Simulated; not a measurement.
# Which band structure is which?

CsPbCl₃ and CsPbBr₃ in one structure type (Pm3̄m), both from a PBE calculation with spin–orbit coupling by the program. They differ in one element alone, Cl and Br, which stand in one column of the periodic table. Each panel has its zero at its own valence-band top.

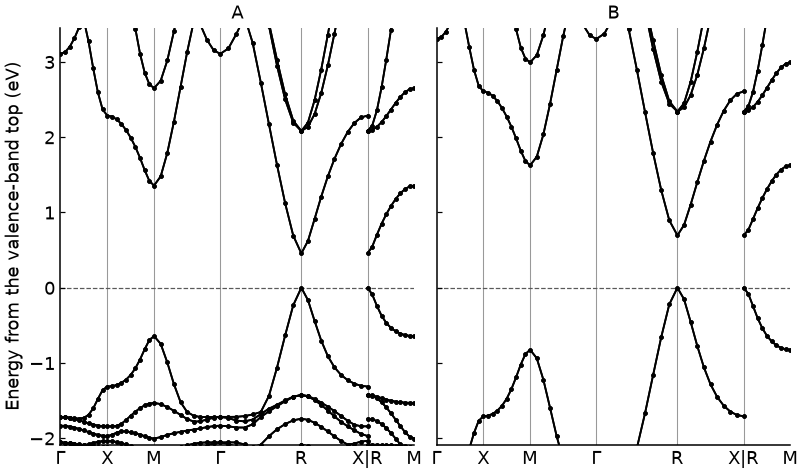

**Which panel shows which compound? The gap falls down the column in these runs.**

A is CsPbBr₃ and B is CsPbCl₃.

| compound | a (Å) | gap on the path (eV) | kind | valence top | conduction bottom |
| --- | --- | --- | --- | --- | --- |
| CsPbCl₃ | 5.61 | 0.70 | direct | R | R |
| CsPbBr₃ | 5.95 | 0.46 | direct | R | R |

Both gaps are direct on this path. Spin–orbit coupling is included.

Wall times of the underlying runs (SCF and bands, PBE, spin-orbit, 5 atoms, k-mesh 4×4×4, cutoff 420 eV), on shared hosts:

| formula | hardware | wall time |
| --- | --- | --- |
| CsPbCl3 | 1 × NVIDIA H100 80GB HBM3 (shared by up to 3 runs) with 3 threads of AMD EPYC 7R13 (Zen 3) | 6.1 s |
| CsPbBr3 | 1 × NVIDIA GB200 (shared by up to 2 runs) with 16 threads of Arm Neoverse V2 | 1.5 s |
